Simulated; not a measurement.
## Single-point calculation of Al3Ni2

Al3Ni2 (P-1, 5 atoms in the cell), computed with DFT, PBE, plane waves, PAW, Ueff = 5 eV on Ni d, no spin polarisation.

The structure derives from a Materials Project entry. Figures and captions count atoms from 1; the log counts them from 0 in places.

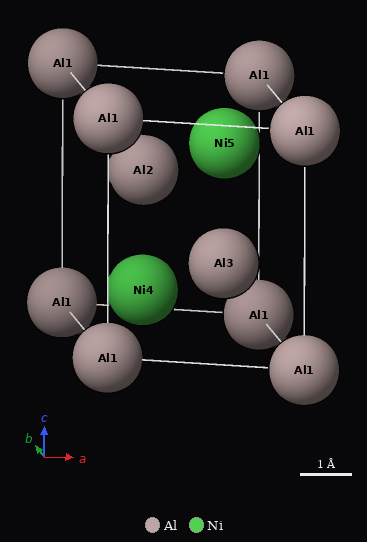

Fig. 1: The structure (spheres-only view of the cell of the calculation, seen slightly off an axis; atoms are numbered from 1 in the order of the input).

The input
```yaml
crystal:
  lattice:
    - [4.0427420992, 0.0, 0.0]
    - [-2.0213710496, 3.5011173589, 0.0]
    - [0.1471609775, 0.0, 4.9053659176]
  atoms:
    - { symbol: Al, position: [0.0, 0.0, 0.0] }
    - { symbol: Al, position: [0.3344483899, 0.6669458987, 0.6475987046] }
    - { symbol: Al, position: [0.6655516101, 0.3330541013, 0.3524012954] }
    - { symbol: Ni, position: [0.3317936715, 0.6667298374, 0.1465348336] }
    - { symbol: Ni, position: [0.6682063285, 0.3332701626, 0.8534651664] }
basis:
  ecutwfc: 420
kpoints:
  mp_grid: { grid: [12, 12, 8] }
hamiltonian:
  xc: pbe
  hubbard: { sites: [{ species: Ni, l: d, u_eff: 5.0 }], double_counting: fll }
scf:
  occupations: { method: gaussian, width: 0.1 }
output:
  forces: true
  eigenvalues: true
  stress: true
```

Machine: 1 thread of Intel Xeon (Sapphire Rapids), 192 GiB of memory available, shared host.

Run as:
```bash
dft run input.yaml --threads 1 --pin off --max-ram 2560MiB --backend cpu --events-out ev --progress --plain --runs-dir out
```

Output
```
Al: projections on atomic orbitals take those of the free atom [Ne] 3s2 3p1, of charge +0.00 (hamiltonian.pseudopotentials.projection_atoms); the dataset's partial waves leave at most 3.3e-8 of an orbital's norm unspanned inside its sphere
Ni: projections on atomic orbitals take those of the free atom [Ne] 3s2 3p6 3d8 4s2, of charge +0.00 (hamiltonian.pseudopotentials.projection_atoms); the dataset's partial waves leave at most 1.6e-6 of an orbital's norm unspanned inside its sphere
Engine: dft, x86_64-unknown-linux-gnu
Pseudopotentials: kind: paw
Pseudopotential: Al, paw, valence charge 3, recommended cutoff 420 eV (normal), Al.paw
Pseudopotential: Ni, paw, valence charge 18, recommended cutoff 420 eV (normal), Ni.paw
Functional definition: PBE
  parameter kappa = 0.804
  parameter beta = 0.06672455060314922
  exchange = pbe_x(kappa = kappa, mu = beta*pi^2/3)
  correlation = pbe_c(beta = beta)
Crystal: 5 atoms, lattice volume = 69.431 Å³
Basis set: ecut = 420 eV, 1365 PW (Γ), exchange–correlation on 60×60×72 points (8 copies of the dense FFT grid, shifted against one another)
Bands: 28, of which v1, the nominal top of the filled ones, is band 23 counted from 1 (22 counted from 0)
Symmetry: 2 space group operations
Space group: P-1 (ITA 2), of the structure as read, at distance tolerance 4.1e-5 Å
k-points: 580 of 1152
Non-local potential: Al, projectors of the file, l = 0: 2, l = 1: 2, l = 2: 1
Non-local potential: Ni, projectors of the file, l = 0: 3, l = 1: 2, l = 2: 3, l = 3: 1
PAW form: soft (Blöchl's): semilocal exchange-correlation on the pseudo side does not see the compensation charge
PAW one-centre angular grid: Al, 110 points (default); XC on 64 Gauss nodes
PAW one-centre angular grid: Ni, 590 points (default); XC on 64 Gauss nodes
Initial density: superposition of atomic densities (chi_scale 0.1, normalization cell, long waves of neutral atoms under a Hubbard term (reshape's long-wave potential 0.01 eV rms, cloud 2.45 Å wide))
Initial wavefunctions: pseudopotential atomic-orbital guess
Functional: x = pbe(κ = 0.804, μ = 0.2195149727645171), c = pbe(β = 0.06672455060314922)
SCF iter   1: F=—  HF=-13292.680567 eV  |F-HF|=—  |Δ(HF+E_count)|=         —  Δρ=1.50e-1  dr2=1.59e1  ethr=3.10e-3  ⟨swp⟩=6.3  Hψ=72360  notcnv=0
preconditioner: auto → Kerker (q_TF=auto, 2.538 Å⁻¹)  [metal: Δε(μ)=0.010 eV  Ē_g=8.024 eV  σ=0.100 eV  W_gap=0.06  n_scr=20 (ndim 8)  ℏωp=24.0 eV  f_vac=0.000  D(μ)=1.09/eV (n_scr^D=2)]
SCF iter   2: F=—  HF=-13292.356290 eV  |F-HF|=—  |Δ(HF+E_count)|=   3.24e-1  Δρ=1.38e-1  dr2=6.57e0  ethr=3.10e-3  ⟨swp⟩=3.4  Hψ=40597  notcnv=0  defer=635
SCF iter   3: F=—  HF=-13291.155445 eV  |F-HF|=—  |Δ(HF+E_count)|=    1.20e0  Δρ=5.18e-2  dr2=3.02e0  ethr=3.10e-3  ⟨swp⟩=2.7  Hψ=37433  notcnv=0  defer=643
SCF iter   4: F=—  HF=-13290.586614 eV  |F-HF|=—  |Δ(HF+E_count)|=   5.69e-1  Δρ=1.76e-2  dr2=1.93e-1  ethr=3.10e-3  ⟨swp⟩=2.2  Hψ=25976  notcnv=0  defer=630
SCF iter   5: F=—  HF=-13290.553972 eV  |F-HF|=—  |Δ(HF+E_count)|=   3.26e-2  Δρ=5.88e-3  dr2=4.67e-2  ethr=4.28e-4  ⟨swp⟩=2.0  Hψ=19383  notcnv=0  defer=630
SCF iter   6: F=—  HF=-13290.535208 eV  |F-HF|=—  |Δ(HF+E_count)|=   1.88e-2  Δρ=3.31e-3  dr2=9.46e-3  ethr=1.04e-4  ⟨swp⟩=2.1  Hψ=26262  notcnv=0  defer=630
SCF iter   7: F=—  HF=-13290.534301 eV  |F-HF|=—  |Δ(HF+E_count)|=   9.08e-4  Δρ=7.67e-4  dr2=3.83e-4  ethr=2.10e-5  ⟨swp⟩=2.5  Hψ=22866  notcnv=0  defer=630
SCF iter   8: F=—  HF=-13290.534310 eV  |F-HF|=—  |Δ(HF+E_count)|=   9.58e-6  Δρ=1.12e-4  dr2=1.45e-5  ethr=8.50e-7  ⟨swp⟩=2.4  Hψ=24011  notcnv=0  defer=630
SCF iter   9: F=—  HF=-13290.534307 eV  |F-HF|=—  |Δ(HF+E_count)|=   3.05e-6  Δρ=5.40e-5  dr2=1.75e-6  ethr=3.22e-8  ⟨swp⟩=2.1  Hψ=24923  notcnv=0  defer=630
SCF iter  10: F=-13290.534307 eV  HF=-13290.534307 eV  |F-HF|=2.29e-8  |Δ(HF+E_count)|=   2.46e-7  Δρ=9.58e-6  dr2=3.39e-8  ethr=2.22e-10  ⟨swp⟩=8.9  Hψ=88940  notcnv=0
SCF 1 converged in 10 iterations: F = -13290.534307 eV  dr2 = 3.39e-8
  greatest PAW one-centre occupation: 1.001 electrons in one spin orbital (limit 2), on the Ni atom at site 4 (counted from 0), in its partial waves of l = 1
```

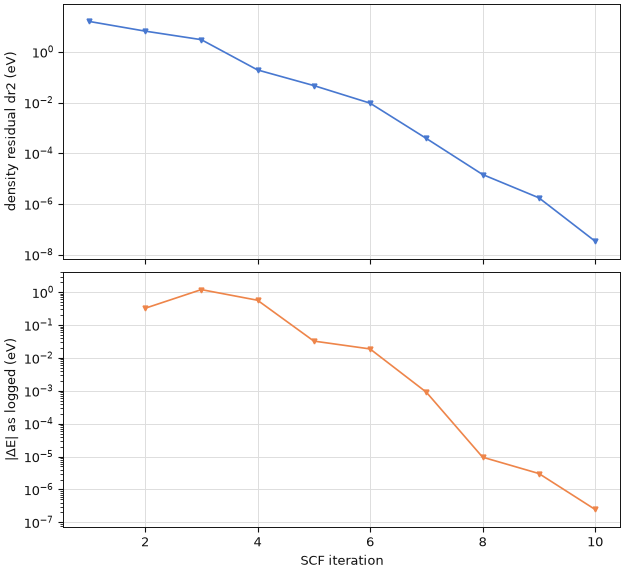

Fig. 2: Convergence of the self-consistent field: density residual dr2 and size of the energy change against the SCF iteration. The residual falls at every step.

```
SCF converged after 10 iterations
Free energy (F): -13290.534307 eV
Harris-Foulkes:  -13290.534307 eV  (|F-HF|=2.29e-8)
Internal energy: -13290.528338 eV  (E = F + TS)
E sigma→0 (E₀):  -13290.531322 eV
Entropy (-TS):   -0.005969 eV (-1.194 meV/atom)
Fermi energy:    10.724642 eV
--- Per-component energies (eV) ---
  E_band       = -769.574655
  E_kinetic    = 647.734030
  E_local      = -10358.049285  (includes V_loc(G=0)·N_el)
  E_nonlocal   = 1315.100856
  E_hartree    = 4529.354036
  E_xc         = -291.294144
  E_vxc        = -308.916537  (∫ρ·V_xc dr)
  E_hubbard    = 4.159443  (on-site DFT+U / exact-exchange correction)
  E_vhub       = -37.101164  (the Hubbard potential's part of the band-sum identity)
  E_paw        = -4675.489646  (= ΣΔE_a)
  E_vpaw       = -1087.072801  (= ΣTr[D̂ρ^β])
  E_aug_tail   = 0.001002  (compensation charges beyond the density's cutoff)
  E_ewald      = -4462.044630
  E_smearing   = -0.005969  (= −TS)
  E_closure    = 0.000000  (closes the sum)
  Σ components = -13290.534307   (vs F -13290.534307, Δ=0.00e0)
--- Forces (eV/Å), atoms counted from 1 ---
  atom   1  Al     0.00000000     0.00000000     0.00000000
  atom   2  Al    -0.00204276     0.00063773     0.08416578
  atom   3  Al     0.00204276    -0.00063773    -0.08416578
  atom   4  Ni    -0.00190923     0.00105678     0.09593808
  atom   5  Ni     0.00190923    -0.00105678    -0.09593808
  max |Σ_I F_I| component: 0.00e0 eV/Å
--- Stress (GPa, compression-positive) ---
       -0.871962      -0.075560      -2.674565
       -0.075560      -0.866741       0.011483
       -2.674566       0.011483      -0.403784
  P = ⅓ Tr σ = -0.7142 GPa (-7.142 kbar)
--- Band table (eV; the first three rows and the last of 580) ---
  k-point 0: bands = ["-90.9406", "-90.9360", "-51.4120", "-51.3988", "-51.3907", "-51.3724", "-51.3723", "-51.3509", "0.6028", "5.4450", "5.9652", "6.7165", "6.7250", "7.1378", "7.1565", "8.1202", "8.1313", "8.4935", "8.4987", "8.8661", "9.1292", "12.1559", "12.1710", "13.9782", "13.9833", "15.1364", "15.5529", "17.3074"]
  k-point 1: bands = ["-90.9406", "-90.9360", "-51.4120", "-51.3988", "-51.3907", "-51.3724", "-51.3723", "-51.3509", "0.6981", "4.8438", "6.2800", "6.7010", "6.7121", "7.1313", "7.1472", "8.1410", "8.1576", "8.4648", "8.5062", "8.5221", "9.9828", "12.2640", "12.2788", "14.0248", "14.0303", "15.1382", "15.5725", "16.7913"]
  k-point 2: bands = ["-90.9406", "-90.9359", "-51.4120", "-51.3989", "-51.3907", "-51.3724", "-51.3723", "-51.3509", "0.9792", "3.9238", "6.5404", "6.6660", "6.6838", "7.1117", "7.1232", "8.2040", "8.2297", "8.2857", "8.5063", "8.5218", "11.3729", "12.5842", "12.5965", "14.1518", "14.1605", "15.1137", "15.6677", "15.9035"]
  k-point 579: bands = ["-90.9389", "-90.9379", "-51.4120", "-51.4032", "-51.3917", "-51.3754", "-51.3635", "-51.3523", "4.3908", "4.6044", "4.9275", "5.3235", "6.7554", "7.3684", "7.4178", "7.6785", "7.7867", "7.8209", "8.3885", "8.4441", "8.5299", "9.3211", "10.5706", "12.2936", "12.9219", "14.0965", "17.0179", "18.2452"]
Occupation matrices written to [file]
```

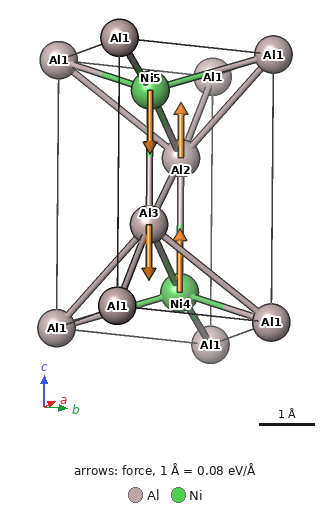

Fig. 3: Forces on the atoms as orange arrows (ball-and-stick view of the cell of the calculation, seen at an oblique angle; atoms are numbered from 1 in the order of the input). The largest act on Ni4, Ni5 (0.10 eV/Å); Al2, Al3 (0.08 eV/Å). The geometry is not a stationary point of this energy.

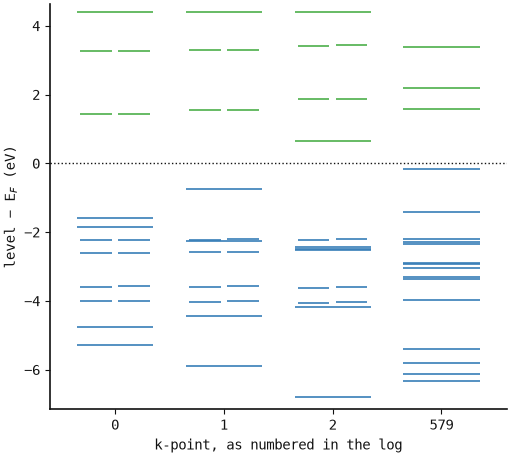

Fig. 4: Kohn–Sham levels near the Fermi level (dotted) at the few k-points that the log prints; levels within 0.02 eV of each other stand side by side. The system is metallic on the full mesh.

Results in brief

- outcome: converged
- space group (tolerance 0.01 Å): P-1 (2)
- electrons treated: 45
- free energy: −13290.5343 eV
- Fermi energy: 10.725 eV
- gap on the k-point mesh: none (metallic)
- pressure: −0.71 GPa
- largest force (length of the vector): 0.096 eV/Å
- wall time: 98 s
- peak memory: 1.8 GiB

Settings chosen away from the usual ones: hamiltonian.hubbard set to {"sites": [{"species": "Ni", "l": "d", "u_eff": 5.0}], "double_counting": "fll"}. The run has no spin polarisation, so a magnetic state may lie lower.
